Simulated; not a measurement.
# Structure of RbAlF₄

RbAlF₄, tetragonal, space group P4/mbm (No. 127), with a = 5.224 Å and c = 6.417 Å. Cell and atoms were relaxed with PBE.

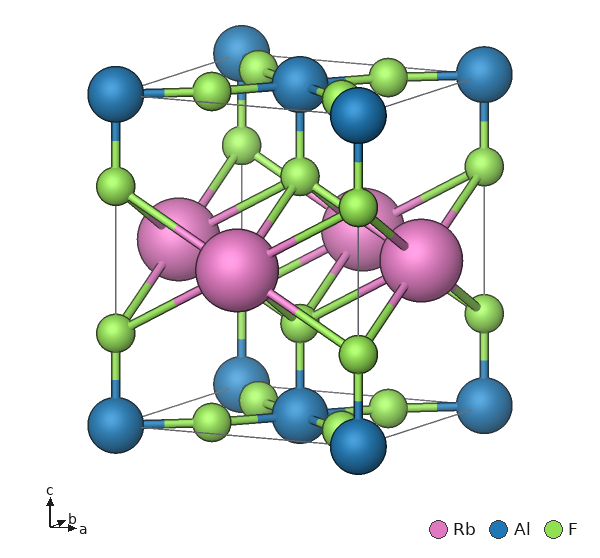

An atom on a face belongs half to this cell, one on an edge a quarter and one at a corner an eighth, since the neighbouring cells share it. That gives:

| element | place | drawn | share of each | atoms |
| --- | --- | --- | --- | --- |
| Rb | on a face | 4 | 1/2 | 2 |
| Al | at a corner | 8 | 1/8 | 1 |
| Al | on a face | 2 | 1/2 | 1 |
| F | on an edge | 8 | 1/4 | 2 |
| F | on a face | 8 | 1/2 | 4 |
| F | inside | 2 | 1 | 2 |

So the cell holds 2 Rb, 2 Al and 8 F, which is two formula units of RbAlF₄.

Its volume is 175.10 Å³ and the atoms in it weigh 376.89 u, so the density is 376.89 × 1.6605 / 175.10 = 3.57 g/cm³.

The relaxed cell's volume is 5.5 % larger than the measured one.

Run time: 20 s on 4 threads of Intel Xeon Platinum 8375C at 2.90GHz (Ice Lake), shared host (cell relaxation, PBE, RbAlF4, 12 atoms, k-mesh 5×5×4, cutoff 420 eV).
